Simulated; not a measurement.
**BeGaH (singlet): correlated methods under varied settings at distance Ga1–Be2 = 2.090 Å**

What do other methods and options give for BeGaH (singlet) at this geometry, and how long do they take?

Computed with an electronic-structure code, Gaussian basis. Level: the settings change from run to run.

15 further runs of the same task are left out: 3 for a known fault of the program, 10 that didn't finish, 2 set aside as unsound or not needed.

### 1 The system

The geometry derives from a PBE0/def2-TZVP stationary point (not a proven minimum). One bond is set to the value named and the two fragments are kept rigid. No spin-orbit coupling is included. The filled d shell of Ga may be among the frozen orbitals whatever the setting's name suggests; the logs give the count.

3 atoms, charge 0, spin multiplicity 1.

Atoms are counted from 1 here; the program's logs count them from 0.

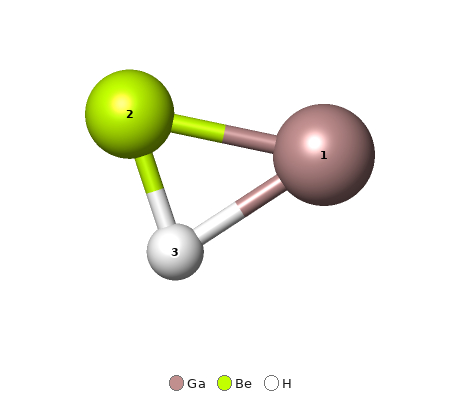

The structure; gallium pink, beryllium green, hydrogen white; atoms are numbered from 1 in the order of the file.

### 2 BCCD/STO-3G

File in.yaml:

```yaml
crystal:
  periodic: [false, false, false]
  atoms:
    - {symbol: Ga, position_ang: [0.000000, 0.005289, 0.253395]}
    - {symbol: Be, position_ang: [0.000000, -0.175869, -1.828739]}
    - {symbol: H, position_ang: [0.000000, 1.206611, -1.177204]}
basis:
  gaussian: {orbitals: STO-3G}
magnetization: {spin_polarized: false}
hamiltonian: {xc: {name: PBE}}
correlation: {method: bccd, electrons: outside_noble_gas}
```

Launch:

```bash
$ dft run in.yaml --threads 1 --pin off --events-out ev --progress --plain --max-ram 2393MiB
```

Standard output (excerpt; [...] marks lines left out):

```text
Functional definition: PBE
  name "PBE"
  cite "Perdew, Burke & Ernzerhof, Phys. Rev. Lett. 77, 3865 (1996) doi:10.1103/PhysRevLett.77.3865"
  parent pbe
[...]
244 factors; integrals over basis functions are off by at most 1.1e-3 eV
[...]
mean field -52161.00581354 eV, -1916.8816076478 hartree, gradient 9.4e-7 eV, S^2 0.000000; 7 other end points of the search recorded, 0 dependent functions left out; unrestricted orbitals would lower it
[...]
unrestricted determinant -52134.64576751 eV, -1915.9128938240 hartree, S^2 1.7857
15 core orbitals not correlated, not the lowest: weight in the atoms' cores, before any rotation towards them, 0.737 or more for the frozen orbitals, at most 0.174 for the correlated occupied ones
reference -52127.11972965 eV, -1915.6363170339 hartree; 3, 3 occupied and 6, 6 virtual orbitals, 244 factors
second order -1.59652026 eV of doubles, -0.09131542 eV of singles
cycle   1  -2.01327029 eV  change   -3.3e-1 eV  update   9.4e-2
[...]
cycle  13  -2.35147132 eV  change    4.0e-6 eV  update   4.9e-6
WARN: the results are in doubt because among natural orbitals full CI differs from the method by -0.090 eV
WARN: the method's energy lies above the unrestricted determinant's, so it is not that of the lowest state
Total energy: -52129.47120097 eV, -1915.7227320110 hartree
In doubt: among natural orbitals full CI differs from the method by -0.090 eV
```

Wall time 3.2 s (1 thread of Arm Neoverse V2, shared host).

From the report: correlation -2.3515 eV; largest double amplitude 0.24. The program marks this result as in doubt; its last lines say why.

### 3 MP2 on UHF/def2-SVPD

File in.yaml:

```yaml
crystal:
  periodic: [false, false, false]
  atoms:
    - {symbol: Ga, position_ang: [0.000000, 0.005289, 0.253395]}
    - {symbol: Be, position_ang: [0.000000, -0.175869, -1.828739]}
    - {symbol: H, position_ang: [0.000000, 1.206611, -1.177204]}
basis:
  gaussian: {orbitals: def2-SVPD}
magnetization: {spin_polarized: true, initial_magnetization: 0}
correlation: {method: mp2, electrons: outside_noble_gas}
accuracy: high
output: {forces: true}
```

Launched as before.

Standard output (excerpt; [...] marks lines left out):

```text
Functional definition: HF
  name "HF"
  cite "Fock, Z. Phys. 61, 126 (1930) doi:10.1007/BF01340294"
  parent pbe
[...]
1105 factors; integrals over basis functions are off by at most 4.5e-9 eV
[...]
mean field -52738.56583018 eV, -1938.1065467752 hartree, gradient 5.7e-8 eV, S^2 0.784645; 10 other end points of the search recorded, 0 dependent functions left out
15 core orbitals not correlated: weight in the atoms' cores, before any rotation towards them, 0.999 or more for the frozen orbitals, at most 0.001 for the correlated occupied ones
reference -52738.56583018 eV, -1938.1065467752 hartree; 3, 3 occupied and 40, 40 virtual orbitals, 1105 factors
second order -1.90386864 eV of doubles, -0.00000000 eV of singles
[...]
Total energy: -52740.46969881 eV, -1938.1765126571 hartree
Atom 0 at     0.000000     0.005289     0.253395 Å, force    -0.000000     0.008909     2.480902 eV/Å
Atom 1 at     0.000000    -0.175869    -1.828739 Å, force    -0.000000     0.116184    -2.110272 eV/Å
Atom 2 at     0.000000     1.206611    -1.177204 Å, force     0.000000    -0.125092    -0.370630 eV/Å
Dipole moment:     0.000000     0.105898     0.105572 e Å
```

Run time: 5 s. Hardware: 1 thread of Arm Neoverse V2, shared host.

From the report: ⟨S²⟩ of the determinant 0.785 (pure singlet: 0.00). The determinant is far from a pure spin state, so its energy mixes those of several spin states (harmless only where they are near-degenerate, as at dissociation).

### 4 CASSCF(2,4)/cc-pVDZ

File in.yaml:

```yaml
crystal:
  periodic: [false, false, false]
  atoms:
    - {symbol: Ga, position_ang: [0.000000, 0.005289, 0.253395]}
    - {symbol: Be, position_ang: [0.000000, -0.175869, -1.828739]}
    - {symbol: H, position_ang: [0.000000, 1.206611, -1.177204]}
basis:
  gaussian: {orbitals: cc-pVDZ}
correlation: {active_space: {window: {electrons: 2, orbitals: 4}, states: [{multiplicity: 1, weights: [1, 0.5, 1]}, {multiplicity: 3, weights: [1]}], root: 1}}
accuracy: high
```

Same command.

Standard output:

```text
Functional definition: HF
  name "HF"
  cite "Fock, Z. Phys. 61, 126 (1930) doi:10.1007/BF01340294"
  parent pbe
  exchange = exact_x
  correlation = 0
959 factors; integrals over basis functions are off by at most 4.4e-9 eV
mean field evaluation 1: about -52743.8968 eV, gradient 7.3e0 eV
mean field evaluation 2: about -52743.9437 eV, gradient 7.4e0 eV
mean field evaluation 4: about -52744.4614 eV, gradient 1.2e0 eV
mean field evaluation 8: about -52744.4904 eV, gradient 2.2e-1 eV
mean field evaluation 16: about -52744.4920 eV, gradient 1.8e-8 eV
mean field -52744.49204844 eV, -1938.3243312793 hartree, gradient 1.8e-8 eV, S^2 0.000000; 0 other end points of the search recorded, 0 dependent functions left out
reference -52744.49204844 eV, -1938.3243312793 hartree; 18, 18 occupied and 28, 28 virtual orbitals, 959 factors
state -52745.22545412 eV, -1938.3512834408 hartree
state -52743.67799187 eV, -1938.2944152521 hartree
state -52742.05568614 eV, -1938.2347966163 hartree
state -52744.49379793 eV, -1938.3243955721 hartree
Total energy: -52743.67799187 eV, -1938.2944152521 hartree
```

Run time: 4.4 s. Hardware: 1 thread of Arm Neoverse V2, shared host.

From the report: 16 determinants; active occupations (of the averaged states) 1.11, 0.62, 0.23, 0.05.

### 5 CCSD(T)/pcseg-2

File in.yaml:

```yaml
crystal:
  periodic: [false, false, false]
  atoms:
    - {symbol: Ga, position_ang: [0.000000, 0.005289, 0.253395]}
    - {symbol: Be, position_ang: [0.000000, -0.175869, -1.828739]}
    - {symbol: H, position_ang: [0.000000, 1.206611, -1.177204]}
basis:
  gaussian: {orbitals: pcseg-2}
magnetization: {spin_polarized: false}
hamiltonian: {xc: {name: r2SCAN}}
correlation: {method: ccsd_t, electrons: outside_noble_gas}
scf: {lower_state_search: off}
```

Same command.

Standard output (excerpt; [...] marks lines left out):

```text
Functional definition: r2SCAN
  name "r2SCAN"
  cite "Furness, Kaplan, Ning, Perdew & Sun, J. Phys. Chem. Lett. 11, 8208 (2020) doi:10.1021/acs.jpclett.0c02405"
  cite "Furness, Kaplan, Ning, Perdew & Sun, J. Phys. Chem. Lett. 11, 9248 (2020) doi:10.1021/acs.jpclett.0c03077"
  parent r2scan
[...]
523 factors; integrals over basis functions are off by at most 1.0e-3 eV
[...]
mean field -52792.98068432 eV, -1940.1062557811 hartree, gradient 7.2e-6 eV, S^2 0.000000; 0 other end points of the search recorded, 0 dependent functions left out
15 core orbitals not correlated: weight in the atoms' cores, before any rotation towards them, 0.998 or more for the frozen orbitals, at most 0.001 for the correlated occupied ones
reference -52744.97322208 eV, -1938.3420140844 hartree; 3, 3 occupied and 54, 54 virtual orbitals, 523 factors
second order -3.08245420 eV of doubles, -0.17758142 eV of singles
cycle   1  -3.61106804 eV  change   -3.6e-1 eV  update   8.4e-2
[...]
cycle  12  -3.89586973 eV  change   -2.4e-6 eV  update   5.0e-6
perturbative correction -0.19440326 eV, -0.0071441880 hartree
Total energy: -52749.06349507 eV, -1938.4923288442 hartree
Checks for a lower state left out: stability, starts, cluster_reference, orbital_swaps, neighbouring_geometries, increment
```

Wall time 1.9 s (1 thread of Arm Neoverse V2, shared host).

From the report: correlation -4.0903 eV; T1 0.019; largest double amplitude 0.18. The orbitals are Kohn-Sham ones, so correlation energy and T1 don't compare with those on Hartree-Fock orbitals.

### 6 CCSDT(Q) on RHF/def2-SVPD

File in.yaml:

```yaml
crystal:
  periodic: [false, false, false]
  atoms:
    - {symbol: Ga, position_ang: [0.000000, 0.005289, 0.253395]}
    - {symbol: Be, position_ang: [0.000000, -0.175869, -1.828739]}
    - {symbol: H, position_ang: [0.000000, 1.206611, -1.177204]}
basis:
  gaussian: {orbitals: def2-SVPD}
magnetization: {spin_polarized: false}
correlation: {method: ccsdt_q, electrons: outside_noble_gas}
accuracy: high
output: {forces: true}
```

The command is unchanged.

Standard output (excerpt; [...] marks lines left out):

```text
Functional definition: HF
  name "HF"
  cite "Fock, Z. Phys. 61, 126 (1930) doi:10.1007/BF01340294"
  parent pbe
[...]
1105 factors; integrals over basis functions are off by at most 4.5e-9 eV
[...]
mean field -52738.06401328 eV, -1938.0881053445 hartree, gradient 2.7e-8 eV, S^2 0.000000; 1 other end points of the search recorded, 0 dependent functions left out; unrestricted orbitals would lower it
determinant -52738.06401328 eV, -1938.0881053445 hartree, with singles and doubles -52741.44109348 eV, -1938.2122107527 hartree
determinant -52735.23234622 eV, -1937.9840434994 hartree, with singles and doubles -52738.57425347 eV, -1938.1068563254 hartree
15 core orbitals not correlated: weight in the atoms' cores, before any rotation towards them, 0.999 or more for the frozen orbitals, at most 0.001 for the correlated occupied ones
reference -52738.06401328 eV, -1938.0881053445 hartree; 3, 3 occupied and 40, 40 virtual orbitals, 1105 factors
second order -2.48380128 eV of doubles, -0.00000000 eV of singles
cycle   1  -2.99847684 eV  change   -5.1e-1 eV  update   1.0e-1
[...]
cycle  29  -3.54034557 eV  change   6.3e-10 eV  update  3.9e-10
perturbative correction -0.01368629 eV, -0.0005029617 hartree
[...]
Total energy: -52741.61804514 eV, -1938.2187136061 hartree
Atom 0 at     0.000000     0.005289     0.253395 Å, force     0.000000     0.045569     2.389090 eV/Å
Atom 1 at     0.000000    -0.175869    -1.828739 Å, force    -0.000000    -0.112155    -2.176039 eV/Å
Atom 2 at     0.000000     1.206611    -1.177204 Å, force     0.000000     0.066586    -0.213052 eV/Å
Dipole moment:    -0.000000     0.121852     0.063439 e Å
```

It took 48 s on 1 thread of Arm Neoverse V2, shared host; peak memory 0.97 GiB.

From the report: correlation -3.5540 eV; T1 0.044; largest double amplitude 0.20.

### 7 The runs in one table

 † marks a result that the program doubts.

| level | correlated | functions | energy (eV) | time |
| --- | --- | --- | --- | --- |
| BCCD/STO-3G (on PBE orbitals) † | outside noble gas | 24 | -52129.4712 | 3.2 s |
| MP2 on UHF/def2-SVPD | outside noble gas | 58 | -52740.4697 | 5 s |
| CASSCF(2,4)/cc-pVDZ (excited root 1 of an average) |  | 46 | -52743.6780 | 4.4 s |
| CCSD(T)/pcseg-2 (on r2SCAN orbitals) | outside noble gas | 72 | -52749.0635 | 1.9 s |
| CCSDT(Q) on RHF/def2-SVPD | outside noble gas | 58 | -52741.6180 | 48 s |

### 8 Outcome

| quantity | value |
| --- | --- |
| runs | 5 |
| quickest | CCSD(T)/pcseg-2 (on r2SCAN orbitals), 1.9 s |
| slowest | CCSDT(Q) on RHF/def2-SVPD, 48 s |

In words: Total energies in different bases, with other cores or another treatment of relativity can't be set against each other. CCSDT(Q) on RHF/def2-SVPD took 26 times as long as CCSD(T)/pcseg-2 (on r2SCAN orbitals); the jobs differ in more than the method.
